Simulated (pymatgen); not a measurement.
# Site occupancy in a powder pattern: Cl for I in KI

KI, cubic, space group Pm3̄m (No. 221), with a = 4.291 Å (computed by DFT). Kinematic patterns for Cu Kα₁ radiation (1.5406 Å), with 5 %, 10 % and 50 % of the I atoms replaced at random by Cl. Each pattern is scaled to its strongest line.

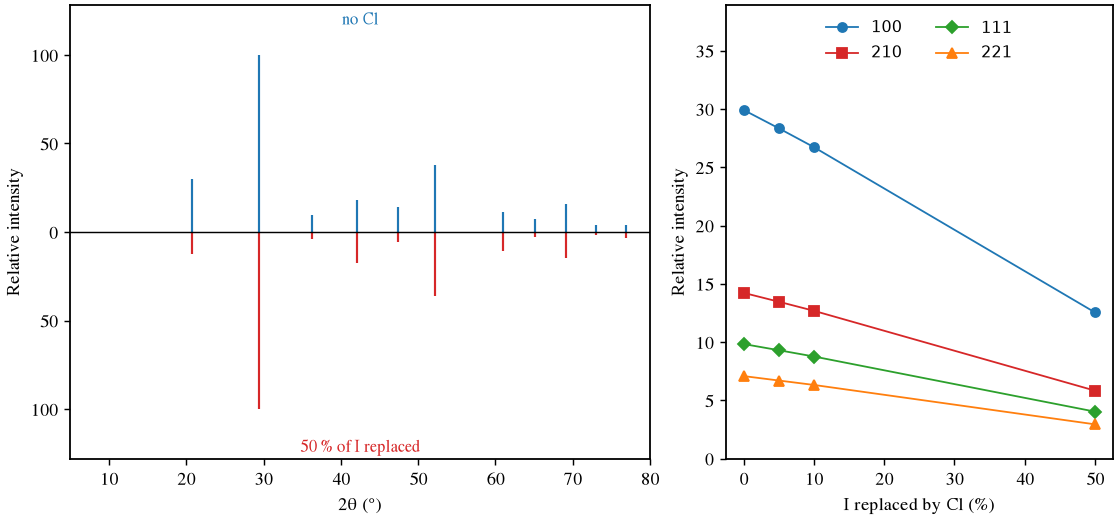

(100) at 20.68° changes most, from 30 % of the strongest line to 13 %. Cl has 17 electrons, I 53, so the site scatters X-rays less strongly, and lines in which it adds to or cancels the other atoms grow or fade. The cell was kept fixed, so the lines stay where they are; in a real solid solution the lattice constants would change too and shift them. This is not the usual form of KI, which has the space group Fm3̄m.

Run times and hardware (pymatgen, X-ray powder pattern, KI): 4 runs, 1.9 s each, on 1 thread of Arm Neoverse N1, shared host.
